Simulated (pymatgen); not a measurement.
# Powder pattern of Se

Selenium in the trigonal space group P3₁21, with a = 4.366 Å and c = 4.954 Å. What is shown is a simulation from the crystal structure: Cu Kα₁ radiation (1.5406 Å), from 5° to 75°, kinematic theory, the atoms at rest. Lines under 1 % of the strongest are left out.

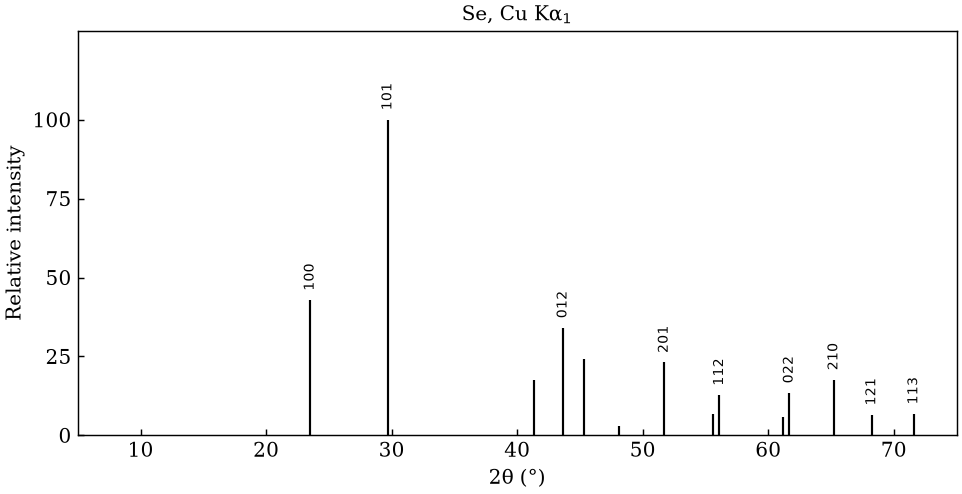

The strongest line is (101) at 2θ = 29.70°, which by Bragg's law belongs to a spacing of 3.006 Å. The next strongest, (100) at 23.51°, reaches 43 % of it. Beyond 47° no line exceeds 24 %; atomic scattering factors for X-rays fall with angle. Towards low angles the pattern ends with (100) at 23.51°, from planes 3.781 Å apart.

The nine strongest lines:

| 2θ (°) | d (Å) | hkl | planes | relative intensity |
| --- | --- | --- | --- | --- |
| 23.51 | 3.781 | 100 | 6 | 43 |
| 29.70 | 3.006 | 101 | 12 | 100 |
| 41.32 | 2.183 | 110 | 6 | 18 |
| 43.65 | 2.072 | 012 | 12 | 34 |
| 45.36 | 1.998 | 111 | 12 | 24 |
| 51.71 | 1.766 | 201 | 12 | 23 |
| 56.11 | 1.638 | 112 | 12 | 13 |
| 61.67 | 1.503 | 022 | 12 | 13 |
| 65.23 | 1.429 | 210 | 12 | 18 |

The run (pymatgen, X-ray powder pattern, Se) took 2.6 s on 1 thread of Arm Neoverse N1, shared host.
